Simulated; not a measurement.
# Structure of MgO₂

MgO₂, trigonal, space group R3̄m (No. 166), a = 3.143 Å and c = 10.335 Å. The picture shows the structure after relaxing cell and atoms with PBEsol with D3(BJ) dispersion.

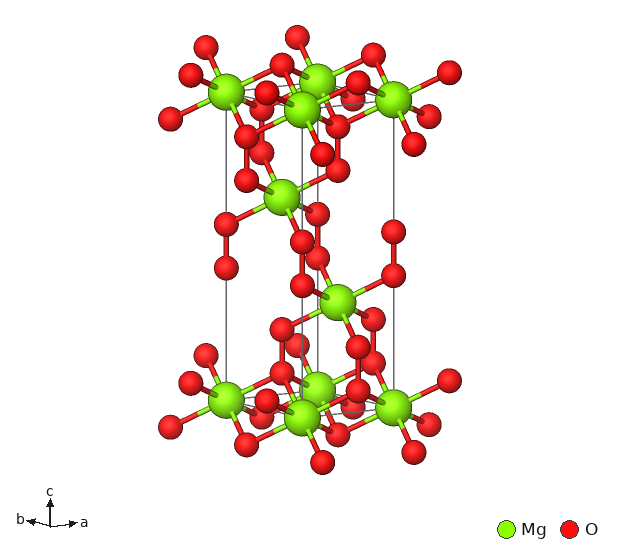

The frame is the conventional cell. Atoms beyond the cell are drawn where they complete the neighbours of those inside.

**By how many O atoms is Mg surrounded, and in which shape?** Six O, at the corners of a distorted octahedron, 2.07 Å away.

**And seen from O: to which atoms is it bound?** To three Mg and one O.

The run says nothing on whether this crystal structure is the stable one.

Measured cost: 3.1 s on 4 threads of Arm Neoverse V1, shared host (cell relaxation, PBEsol+D3(BJ), MgO2, 3 atoms, k-mesh 9×9×9, cutoff 420 eV).
